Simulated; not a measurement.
# C₃H₇Cl (singlet): PBE, r2SCAN, B97M-V, PBE0, B3LYP over a series of basis sets

Aim: see how these functionals change with the basis for C₃H₇Cl (singlet), beside the wave-function levels in the same sets.

Computed with an electronic-structure code, Gaussian basis. Level: all electrons in the functionals.

Plan: PBE, r2SCAN, B97M-V, PBE0, B3LYP, at STO-3G; 6-31G; 6-31G*; cc-pV(D+d)Z; cc-pV(T+d)Z; cc-pV(Q+d)Z (not every functional at every point).

18 further runs of the same task are left out: 1 that didn't finish, 17 set aside as unsound or not needed.

## 1. What is computed

The geometry is an MP2(full)/6-31G* stationary point (not a proven minimum).

11 atoms, charge 0, spin multiplicity 1.

Atoms are counted from 1 here; the program's logs count them from 0.

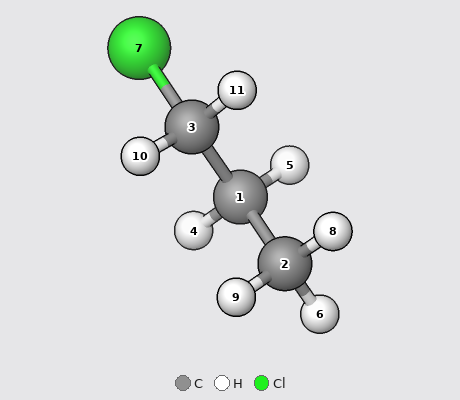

The geometry (carbon grey, hydrogen white, chlorine green); atoms are numbered from 1 in the order of the file.

No dispersion term is added; B97M-V holds VV10 nonlocal correlation. B3LYP takes the VWN-RPA correlation.

## 2. PBE, STO-3G

Input file in.yaml:

```yaml
crystal:
  periodic: [false, false, false]
  atoms:
    - {symbol: C, position_ang: [1.049398, -0.651811, 0.000000]}
    - {symbol: C, position_ang: [2.522356, -0.254635, 0.000000]}
    - {symbol: C, position_ang: [0.156769, 0.573454, 0.000000]}
    - {symbol: H, position_ang: [0.820500, -1.261584, 0.879201]}
    - {symbol: H, position_ang: [0.820500, -1.261584, -0.879201]}
    - {symbol: H, position_ang: [3.162245, -1.140391, 0.000000]}
    - {symbol: Cl, position_ang: [-1.576041, 0.130276, 0.000000]}
    - {symbol: H, position_ang: [2.771651, 0.338237, -0.884730]}
    - {symbol: H, position_ang: [2.771651, 0.338237, 0.884730]}
    - {symbol: H, position_ang: [0.329650, 1.186369, 0.886460]}
    - {symbol: H, position_ang: [0.329650, 1.186369, -0.886460]}
basis:
  gaussian: {orbitals: STO-3G}
hamiltonian: {xc: {name: PBE}}
output: {orbitals: {seedname: orbitals}}
```

Run with:

```
> dft run in.yaml --threads 1 --pin off --events-out ev --progress --plain --max-ram 2880MiB --backend cpu
```

The program printed:

```text
Functional definition: PBE
  name "PBE"
  cite "Perdew, Burke & Ernzerhof, Phys. Rev. Lett. 77, 3865 (1996) doi:10.1103/PhysRevLett.77.3865"
  parent pbe
  parameter kappa = 0.804
  parameter beta = 0.06672455060314922
  exchange = pbe_x(kappa = kappa, mu = beta*pi^2/3)
  correlation = pbe_c(beta = beta)
407 factors; integrals over basis functions are off by at most 2.9e-5 eV
mean field evaluation 1: about -15562.8284 eV, gradient 1.3e1 eV
mean field evaluation 2: about -15562.2487 eV, gradient 1.9e1 eV
mean field evaluation 4: about -15563.3753 eV, gradient 2.6e-1 eV
mean field evaluation 8: about -15563.2768 eV, gradient 8.1e-4 eV
mean field -15563.27678757 eV, -571.9398727751 hartree, gradient 2.3e-5 eV, S^2 0.000000; 0 other end points of the search recorded, 0 dependent functions left out
reference -15563.27681100 eV, -571.9398736362 hartree; 21, 21 occupied and 10, 10 virtual orbitals, 407 factors
Total energy: -15563.27681100 eV, -571.9398736362 hartree
```

It took 0.73 s on 1 thread of AMD EPYC 7R13, shared host.

## 3. PBE, 6-31G

in.yaml, as its differences from that of step 2:

```diff
@@ -15,3 +15,3 @@
 basis:
-  gaussian: {orbitals: STO-3G}
+  gaussian: {orbitals: 6-31G}
 hamiltonian: {xc: {name: PBE}}
```

Same command.

The program printed:

```text
Functional definition: PBE
  name "PBE"
  cite "Perdew, Burke & Ernzerhof, Phys. Rev. Lett. 77, 3865 (1996) doi:10.1103/PhysRevLett.77.3865"
  parent pbe
  parameter kappa = 0.804
  parameter beta = 0.06672455060314922
  exchange = pbe_x(kappa = kappa, mu = beta*pi^2/3)
  correlation = pbe_c(beta = beta)
745 factors; integrals over basis functions are off by at most 1.7e-4 eV
mean field evaluation 1: about -15729.4166 eV, gradient 5.4e1 eV
mean field evaluation 2: about -15720.2289 eV, gradient 7.7e1 eV
mean field evaluation 4: about -15736.6918 eV, gradient 3.4e0 eV
mean field evaluation 8: about -15736.7072 eV, gradient 2.1e-2 eV
mean field -15736.70717528 eV, -578.3133219682 hartree, gradient 2.7e-5 eV, S^2 0.000000; 0 other end points of the search recorded, 0 dependent functions left out
reference -15736.70719743 eV, -578.3133227823 hartree; 21, 21 occupied and 33, 33 virtual orbitals, 745 factors
Total energy: -15736.70719743 eV, -578.3133227823 hartree
```

Run time: 1.1 s. Hardware: 1 thread of AMD EPYC 7R13, shared host.

## 4. PBE, 6-31G*

in.yaml, as its differences from that of step 3:

```diff
@@ -15,3 +15,3 @@
 basis:
-  gaussian: {orbitals: 6-31G}
+  gaussian: {orbitals: "6-31G*"}
 hamiltonian: {xc: {name: PBE}}
```

The command is unchanged.

The program printed:

```text
Functional definition: PBE
  name "PBE"
  cite "Perdew, Burke & Ernzerhof, Phys. Rev. Lett. 77, 3865 (1996) doi:10.1103/PhysRevLett.77.3865"
  parent pbe
  parameter kappa = 0.804
  parameter beta = 0.06672455060314922
  exchange = pbe_x(kappa = kappa, mu = beta*pi^2/3)
  correlation = pbe_c(beta = beta)
1040 factors; their error is unknown
mean field evaluation 1: about -15730.1456 eV, gradient 5.6e1 eV
mean field evaluation 2: about -15719.5442 eV, gradient 8.3e1 eV
mean field evaluation 4: about -15737.9114 eV, gradient 3.9e0 eV
mean field evaluation 8: about -15737.9555 eV, gradient 4.1e-2 eV
mean field evaluation 16: about -15737.8862 eV, gradient 4.2e-5 eV
mean field -15737.88616509 eV, -578.3566490446 hartree, gradient 4.2e-5 eV, S^2 0.000000; 0 other end points of the search recorded, 0 dependent functions left out
reference -15737.88618731 eV, -578.3566498614 hartree; 21, 21 occupied and 57, 57 virtual orbitals, 1040 factors
Total energy: -15737.88618731 eV, -578.3566498614 hartree
```

It took 1.5 s on 1 thread of AMD EPYC 7R13, shared host.

## 5. PBE, cc-pV(D+d)Z

in.yaml, as its differences from that of step 4:

```diff
@@ -15,3 +15,3 @@
 basis:
-  gaussian: {orbitals: "6-31G*"}
+  gaussian: {orbitals: "cc-pV(D+d)Z.json"}
 hamiltonian: {xc: {name: PBE}}
```

Same command.

The program printed:

```text
Functional definition: PBE
  name "PBE"
  cite "Perdew, Burke & Ernzerhof, Phys. Rev. Lett. 77, 3865 (1996) doi:10.1103/PhysRevLett.77.3865"
  parent pbe
  parameter kappa = 0.804
  parameter beta = 0.06672455060314922
  exchange = pbe_x(kappa = kappa, mu = beta*pi^2/3)
  correlation = pbe_c(beta = beta)
1231 factors; their error is unknown
mean field evaluation 1: about -15728.7698 eV, gradient 6.2e1 eV
mean field evaluation 2: about -15712.3326 eV, gradient 9.8e1 eV
mean field evaluation 4: about -15738.5269 eV, gradient 5.0e0 eV
mean field evaluation 8: about -15738.5920 eV, gradient 2.8e-1 eV
mean field evaluation 16: about -15738.5576 eV, gradient 9.5e-5 eV
mean field -15738.55758715 eV, -578.3813233505 hartree, gradient 2.2e-5 eV, S^2 0.000000; 0 other end points of the search recorded, 0 dependent functions left out
reference -15738.55761816 eV, -578.3813244899 hartree; 21, 21 occupied and 79, 79 virtual orbitals, 1231 factors
Total energy: -15738.55761816 eV, -578.3813244899 hartree
```

Run time: 1.8 s. Hardware: 1 thread of AMD EPYC 7R13, shared host.

## 6. PBE, cc-pV(T+d)Z

in.yaml, as its differences from that of step 5:

```diff
@@ -15,3 +15,3 @@
 basis:
-  gaussian: {orbitals: "cc-pV(D+d)Z.json"}
+  gaussian: {orbitals: "cc-pV(T+d)Z.json"}
 hamiltonian: {xc: {name: PBE}}
```

Run with:

```
> dft run in.yaml --threads 2 --pin off --events-out ev --progress --plain --max-ram 34560MiB --backend cuda --devices 0, --max-vram 37GiB
```

The program printed:

```text
Functional definition: PBE
  name "PBE"
  cite "Perdew, Burke & Ernzerhof, Phys. Rev. Lett. 77, 3865 (1996) doi:10.1103/PhysRevLett.77.3865"
  parent pbe
  parameter kappa = 0.804
  parameter beta = 0.06672455060314922
  exchange = pbe_x(kappa = kappa, mu = beta*pi^2/3)
  correlation = pbe_c(beta = beta)
1229 factors; their error is unknown
mean field evaluation 1: about -15727.0873 eV, gradient 7.4e1 eV
mean field evaluation 2: about -15699.6288 eV, gradient 1.2e2 eV
mean field evaluation 4: about -15740.0238 eV, gradient 8.2e0 eV
mean field evaluation 8: about -15740.1774 eV, gradient 1.8e-1 eV
mean field evaluation 16: about -15740.1524 eV, gradient 3.0e-4 eV
mean field -15740.15240704 eV, -578.4399319000 hartree, gradient 5.7e-5 eV, S^2 0.000000; 0 other end points of the search recorded, 0 dependent functions left out
reference -15740.15244510 eV, -578.4399332987 hartree; 21, 21 occupied and 206, 206 virtual orbitals, 1229 factors
Total energy: -15740.15244510 eV, -578.4399332987 hartree
```

It took 2.8 s on 1 × H100 (card shared with other runs) with 2 threads of AMD EPYC 7R13, shared host; peak host memory 0.82 GiB.

## 7. PBE, cc-pV(Q+d)Z

in.yaml, as its differences from that of step 6:

```diff
@@ -15,3 +15,3 @@
 basis:
-  gaussian: {orbitals: "cc-pV(T+d)Z.json"}
+  gaussian: {orbitals: "cc-pV(Q+d)Z.json"}
 hamiltonian: {xc: {name: PBE}}
```

Same command.

The program printed:

```text
Functional definition: PBE
  name "PBE"
  cite "Perdew, Burke & Ernzerhof, Phys. Rev. Lett. 77, 3865 (1996) doi:10.1103/PhysRevLett.77.3865"
  parent pbe
  parameter kappa = 0.804
  parameter beta = 0.06672455060314922
  exchange = pbe_x(kappa = kappa, mu = beta*pi^2/3)
  correlation = pbe_c(beta = beta)
1278 factors; their error is unknown
mean field evaluation 1: about -15725.8362 eV, gradient 7.9e1 eV
mean field evaluation 2: about -15690.8671 eV, gradient 1.4e2 eV
mean field evaluation 4: about -15740.3468 eV, gradient 9.3e0 eV
mean field evaluation 8: about -15740.5409 eV, gradient 2.6e-1 eV
mean field evaluation 16: about -15740.5215 eV, gradient 4.9e-4 eV
mean field -15740.52153587 eV, -578.4534971347 hartree, gradient 5.0e-5 eV, S^2 0.000000; 0 other end points of the search recorded, 0 dependent functions left out
reference -15740.52158226 eV, -578.4534988392 hartree; 21, 21 occupied and 418, 418 virtual orbitals, 1278 factors
Total energy: -15740.52158226 eV, -578.4534988392 hartree
```

It took 3.2 s on 1 × H100 (card shared with other runs) with 2 threads of AMD EPYC 7R13, shared host; peak host memory 0.92 GiB.

## 8. r2SCAN, STO-3G

in.yaml, as its differences from that of step 7:

```diff
@@ -15,4 +15,3 @@
 basis:
-  gaussian: {orbitals: "cc-pV(Q+d)Z.json"}
-hamiltonian: {xc: {name: PBE}}
-output: {orbitals: {seedname: orbitals}}
+  gaussian: {orbitals: STO-3G}
+hamiltonian: {xc: {name: r2SCAN}}
```

Run with:

```
> dft run in.yaml --threads 1 --pin off --events-out ev --progress --plain --max-ram 2880MiB --backend cpu
```

The program printed:

```text
Functional definition: r2SCAN
  name "r2SCAN"
  cite "Furness, Kaplan, Ning, Perdew & Sun, J. Phys. Chem. Lett. 11, 8208 (2020) doi:10.1021/acs.jpclett.0c02405"
  cite "Furness, Kaplan, Ning, Perdew & Sun, J. Phys. Chem. Lett. 11, 9248 (2020) doi:10.1021/acs.jpclett.0c03077"
  parent r2scan
  parameter k0 = 0.174
  parameter k1 = 0.065
  parameter a1 = 4.9479
  exchange = r2scan_x(k0 = k0, k1 = k1, a1 = a1)
  correlation = r2scan_c
407 factors; integrals over basis functions are off by at most 2.9e-5 eV
mean field evaluation 1: about -15571.0742 eV, gradient 1.3e1 eV
mean field evaluation 2: about -15570.7677 eV, gradient 1.6e1 eV
mean field evaluation 4: about -15571.6099 eV, gradient 3.6e-1 eV
mean field evaluation 8: about -15571.5251 eV, gradient 4.6e-3 eV
mean field -15571.52505029 eV, -572.2429908394 hartree, gradient 1.2e-5 eV, S^2 0.000000; 0 other end points of the search recorded, 0 dependent functions left out
reference -15571.52505591 eV, -572.2429910459 hartree; 21, 21 occupied and 10, 10 virtual orbitals, 407 factors
Total energy: -15571.52505591 eV, -572.2429910459 hartree
```

Wall time 1.4 s (1 thread of AMD EPYC 7R13, shared host).

## 9. r2SCAN, 6-31G

in.yaml, as its differences from that of step 8:

```diff
@@ -15,3 +15,3 @@
 basis:
-  gaussian: {orbitals: STO-3G}
+  gaussian: {orbitals: 6-31G}
 hamiltonian: {xc: {name: r2SCAN}}
```

Same command.

The program printed:

```text
Functional definition: r2SCAN
  name "r2SCAN"
  cite "Furness, Kaplan, Ning, Perdew & Sun, J. Phys. Chem. Lett. 11, 8208 (2020) doi:10.1021/acs.jpclett.0c02405"
  cite "Furness, Kaplan, Ning, Perdew & Sun, J. Phys. Chem. Lett. 11, 9248 (2020) doi:10.1021/acs.jpclett.0c03077"
  parent r2scan
  parameter k0 = 0.174
  parameter k1 = 0.065
  parameter a1 = 4.9479
  exchange = r2scan_x(k0 = k0, k1 = k1, a1 = a1)
  correlation = r2scan_c
745 factors; integrals over basis functions are off by at most 1.7e-4 eV
mean field evaluation 1: about -15737.9625 eV, gradient 4.7e1 eV
mean field evaluation 2: about -15733.8852 eV, gradient 6.0e1 eV
mean field evaluation 4: about -15743.5081 eV, gradient 2.0e0 eV
mean field evaluation 8: about -15743.5052 eV, gradient 2.4e-2 eV
mean field -15743.50516390 eV, -578.5631434421 hartree, gradient 2.4e-5 eV, S^2 0.000000; 0 other end points of the search recorded, 0 dependent functions left out
reference -15743.50517095 eV, -578.5631437012 hartree; 21, 21 occupied and 33, 33 virtual orbitals, 745 factors
Total energy: -15743.50517095 eV, -578.5631437012 hartree
```

It took 2.1 s on 1 thread of AMD EPYC 7R13, shared host.

## 10. r2SCAN, 6-31G*

in.yaml, as its differences from that of step 9:

```diff
@@ -15,3 +15,3 @@
 basis:
-  gaussian: {orbitals: 6-31G}
+  gaussian: {orbitals: "6-31G*"}
 hamiltonian: {xc: {name: r2SCAN}}
```

The command is unchanged.

The program printed:

```text
Functional definition: r2SCAN
  name "r2SCAN"
  cite "Furness, Kaplan, Ning, Perdew & Sun, J. Phys. Chem. Lett. 11, 8208 (2020) doi:10.1021/acs.jpclett.0c02405"
  cite "Furness, Kaplan, Ning, Perdew & Sun, J. Phys. Chem. Lett. 11, 9248 (2020) doi:10.1021/acs.jpclett.0c03077"
  parent r2scan
  parameter k0 = 0.174
  parameter k1 = 0.065
  parameter a1 = 4.9479
  exchange = r2scan_x(k0 = k0, k1 = k1, a1 = a1)
  correlation = r2scan_c
1040 factors; their error is unknown
mean field evaluation 1: about -15738.7921 eV, gradient 5.0e1 eV
mean field evaluation 2: about -15733.8698 eV, gradient 6.5e1 eV
mean field evaluation 4: about -15744.7719 eV, gradient 2.5e0 eV
mean field evaluation 8: about -15744.7936 eV, gradient 5.3e-2 eV
mean field evaluation 16: about -15744.7227 eV, gradient 4.3e-5 eV
mean field -15744.72267040 eV, -578.6078859809 hartree, gradient 4.4e-5 eV, S^2 0.000000; 0 other end points of the search recorded, 0 dependent functions left out
reference -15744.72267746 eV, -578.6078862403 hartree; 21, 21 occupied and 57, 57 virtual orbitals, 1040 factors
Total energy: -15744.72267746 eV, -578.6078862403 hartree
```

Wall time 2.6 s (1 thread of AMD EPYC 7R13, shared host).

## 11. r2SCAN, cc-pV(D+d)Z

in.yaml, as its differences from that of step 10:

```diff
@@ -15,3 +15,3 @@
 basis:
-  gaussian: {orbitals: "6-31G*"}
+  gaussian: {orbitals: "cc-pV(D+d)Z.json"}
 hamiltonian: {xc: {name: r2SCAN}}
```

Launched as before.

The program printed:

```text
Functional definition: r2SCAN
  name "r2SCAN"
  cite "Furness, Kaplan, Ning, Perdew & Sun, J. Phys. Chem. Lett. 11, 8208 (2020) doi:10.1021/acs.jpclett.0c02405"
  cite "Furness, Kaplan, Ning, Perdew & Sun, J. Phys. Chem. Lett. 11, 9248 (2020) doi:10.1021/acs.jpclett.0c03077"
  parent r2scan
  parameter k0 = 0.174
  parameter k1 = 0.065
  parameter a1 = 4.9479
  exchange = r2scan_x(k0 = k0, k1 = k1, a1 = a1)
  correlation = r2scan_c
1231 factors; their error is unknown
mean field evaluation 1: about -15737.8489 eV, gradient 5.5e1 eV
mean field evaluation 2: about -15729.7352 eV, gradient 7.7e1 eV
mean field evaluation 4: about -15745.5863 eV, gradient 3.3e0 eV
mean field evaluation 8: about -15745.6160 eV, gradient 5.3e-2 eV
mean field evaluation 16: about -15745.5806 eV, gradient 5.5e-5 eV
mean field -15745.58063363 eV, -578.6394155479 hartree, gradient 5.5e-5 eV, S^2 0.000000; 0 other end points of the search recorded, 0 dependent functions left out
reference -15745.58064258 eV, -578.6394158769 hartree; 21, 21 occupied and 79, 79 virtual orbitals, 1231 factors
Total energy: -15745.58064258 eV, -578.6394158769 hartree
```

Wall time 3.3 s (1 thread of AMD EPYC 7R13, shared host).

## 12. r2SCAN, cc-pV(T+d)Z

in.yaml, as its differences from that of step 11:

```diff
@@ -15,3 +15,4 @@
 basis:
-  gaussian: {orbitals: "cc-pV(D+d)Z.json"}
+  gaussian: {orbitals: "cc-pV(T+d)Z.json"}
 hamiltonian: {xc: {name: r2SCAN}}
+output: {forces: true}
```

Run with:

```
> dft run in.yaml --threads 2 --pin off --events-out ev --progress --plain --max-ram 34560MiB --backend cuda --devices 0, --max-vram 37GiB
```

The program printed, shortened:

```text
Functional definition: r2SCAN
  name "r2SCAN"
  cite "Furness, Kaplan, Ning, Perdew & Sun, J. Phys. Chem. Lett. 11, 8208 (2020) doi:10.1021/acs.jpclett.0c02405"
  cite "Furness, Kaplan, Ning, Perdew & Sun, J. Phys. Chem. Lett. 11, 9248 (2020) doi:10.1021/acs.jpclett.0c03077"
  parent r2scan
[...]
1229 factors; their error is unknown
[...]
mean field -15747.05812389 eV, -578.6937123134 hartree, gradient 2.0e-5 eV, S^2 0.000000; 0 other end points of the search recorded, 0 dependent functions left out
[...]
reference -15747.05813463 eV, -578.6937127083 hartree; 21, 21 occupied and 206, 206 virtual orbitals, 1229 factors
Total energy: -15747.05813463 eV, -578.6937127083 hartree
Atom 0 at     1.049398    -0.651811     0.000000 Å, force    -0.027089    -0.049361     0.000000 eV/Å
Atom 1 at     2.522356    -0.254635     0.000000 Å, force     0.026944    -0.004450     0.000000 eV/Å
Atom 2 at     0.156769     0.573454     0.000000 Å, force     0.309027     0.051754     0.000000 eV/Å
Atom 3 at     0.820500    -1.261584     0.879201 Å, force    -0.002612     0.017570    -0.039517 eV/Å
Atom 4 at     0.820500    -1.261584    -0.879201 Å, force    -0.002612     0.017570     0.039517 eV/Å
Atom 5 at     3.162245    -1.140391     0.000000 Å, force    -0.031050     0.059782    -0.000000 eV/Å
Atom 6 at    -1.576041     0.130276     0.000000 Å, force    -0.176679    -0.019937    -0.000000 eV/Å
Atom 7 at     2.771651     0.338237    -0.884730 Å, force     0.005184    -0.017599     0.043195 eV/Å
Atom 8 at     2.771651     0.338237     0.884730 Å, force     0.005184    -0.017599    -0.043195 eV/Å
Atom 9 at     0.329650     1.186369     0.886460 Å, force    -0.053148    -0.018865    -0.032744 eV/Å
Atom 10 at     0.329650     1.186369    -0.886460 Å, force    -0.053148    -0.018865     0.032744 eV/Å
Dipole moment:     0.457747     0.048718     0.000000 e Å
```

It took 4.4 s on 1 × H100 (card shared with other runs) with 2 threads of AMD EPYC 7R13, shared host; peak host memory 0.83 GiB.

## 13. r2SCAN, cc-pV(Q+d)Z

in.yaml, as its differences from that of step 12:

```diff
@@ -15,4 +15,3 @@
 basis:
-  gaussian: {orbitals: "cc-pV(T+d)Z.json"}
+  gaussian: {orbitals: "cc-pV(Q+d)Z.json"}
 hamiltonian: {xc: {name: r2SCAN}}
-output: {forces: true}
```

The command is unchanged.

The program printed:

```text
Functional definition: r2SCAN
  name "r2SCAN"
  cite "Furness, Kaplan, Ning, Perdew & Sun, J. Phys. Chem. Lett. 11, 8208 (2020) doi:10.1021/acs.jpclett.0c02405"
  cite "Furness, Kaplan, Ning, Perdew & Sun, J. Phys. Chem. Lett. 11, 9248 (2020) doi:10.1021/acs.jpclett.0c03077"
  parent r2scan
  parameter k0 = 0.174
  parameter k1 = 0.065
  parameter a1 = 4.9479
  exchange = r2scan_x(k0 = k0, k1 = k1, a1 = a1)
  correlation = r2scan_c
1278 factors; their error is unknown
mean field evaluation 1: about -15735.5422 eV, gradient 7.1e1 eV
mean field evaluation 2: about -15719.0728 eV, gradient 1.0e2 eV
mean field evaluation 4: about -15747.3301 eV, gradient 6.0e0 eV
mean field evaluation 8: about -15747.4159 eV, gradient 2.6e-1 eV
mean field evaluation 16: about -15747.3955 eV, gradient 7.9e-4 eV
mean field -15747.39546450 eV, -578.7061093525 hartree, gradient 5.8e-5 eV, S^2 0.000000; 0 other end points of the search recorded, 0 dependent functions left out
reference -15747.39547728 eV, -578.7061098219 hartree; 21, 21 occupied and 418, 418 virtual orbitals, 1278 factors
Total energy: -15747.39547728 eV, -578.7061098219 hartree
```

Run time: 3.6 s. Hardware: 1 × H100 (card shared with other runs) with 2 threads of AMD EPYC 7R13, shared host; peak host memory 0.93 GiB.

## 14. B97M-V, cc-pV(T+d)Z

in.yaml, as its differences from that of step 13:

```diff
@@ -15,3 +15,3 @@
 basis:
-  gaussian: {orbitals: "cc-pV(Q+d)Z.json"}
-hamiltonian: {xc: {name: r2SCAN}}
+  gaussian: {orbitals: "cc-pV(T+d)Z.json"}
+hamiltonian: {xc: {name: B97M-V}}
```

Same command.

The program printed, shortened:

```text
Functional definition: B97M-V
  name "B97M-V"
  cite "Mardirossian & Head-Gordon, J. Chem. Phys. 142, 074111 (2015) doi:10.1063/1.4907719"
  cite "Becke, J. Chem. Phys. 107, 8554 (1997) doi:10.1063/1.475007"
  cite "Vydrov & Van Voorhis, J. Chem. Phys. 133, 244103 (2010) doi:10.1063/1.3521275"
  # Of w^i u^j: cxij and so on, Table III.
[...]
  gx(w, u) = cx00 + cx01*u + cx02*u^2 + (cx10 + cx11*u)*w
  gss(w, u) = css00 + css02*u^2 + css10*w + (css32*w^3 + css42*w^4)*u^2
  gos(w, u) = cos00 + cos01*u + cos03*u^3 + cos10*w + cos32*w^3*u^2
[...]
      + integral(e_c_pw_mod_opposite_spin*gos(b97_w_opposite, b97_u_opposite)) + vv10(b, c)
1229 factors; their error is unknown
[...]
mean field -15746.81249999 eV, -578.6846858016 hartree, gradient 3.4e-5 eV, S^2 0.000000; 0 other end points of the search recorded, 0 dependent functions left out
reference -15746.81255486 eV, -578.6846878181 hartree; 21, 21 occupied and 206, 206 virtual orbitals, 1229 factors
Total energy: -15746.81255486 eV, -578.6846878181 hartree
```

Run time: 7.5 s. Hardware: 1 × H100 (card shared with other runs) with 2 threads of AMD EPYC 7R13, shared host; peak host memory 0.87 GiB.

## 15. B97M-V, cc-pV(Q+d)Z

in.yaml, as its differences from that of step 14:

```diff
@@ -15,3 +15,3 @@
 basis:
-  gaussian: {orbitals: "cc-pV(T+d)Z.json"}
+  gaussian: {orbitals: "cc-pV(Q+d)Z.json"}
 hamiltonian: {xc: {name: B97M-V}}
```

Same command.

The program printed, shortened:

```text
Functional definition: B97M-V
  name "B97M-V"
  cite "Mardirossian & Head-Gordon, J. Chem. Phys. 142, 074111 (2015) doi:10.1063/1.4907719"
  cite "Becke, J. Chem. Phys. 107, 8554 (1997) doi:10.1063/1.475007"
  cite "Vydrov & Van Voorhis, J. Chem. Phys. 133, 244103 (2010) doi:10.1063/1.3521275"
  # Of w^i u^j: cxij and so on, Table III.
[...]
  gx(w, u) = cx00 + cx01*u + cx02*u^2 + (cx10 + cx11*u)*w
  gss(w, u) = css00 + css02*u^2 + css10*w + (css32*w^3 + css42*w^4)*u^2
  gos(w, u) = cos00 + cos01*u + cos03*u^3 + cos10*w + cos32*w^3*u^2
[...]
      + integral(e_c_pw_mod_opposite_spin*gos(b97_w_opposite, b97_u_opposite)) + vv10(b, c)
1278 factors; their error is unknown
[...]
mean field -15747.23668324 eV, -578.7002742486 hartree, gradient 6.9e-5 eV, S^2 0.000000; 0 other end points of the search recorded, 0 dependent functions left out
reference -15747.23674503 eV, -578.7002765193 hartree; 21, 21 occupied and 418, 418 virtual orbitals, 1278 factors
Total energy: -15747.23674503 eV, -578.7002765193 hartree
```

It took 7 s on 1 × H100 (card shared with other runs) with 2 threads of AMD EPYC 7R13, shared host; peak host memory 0.97 GiB.

(Part 1 of 2 ends here.)
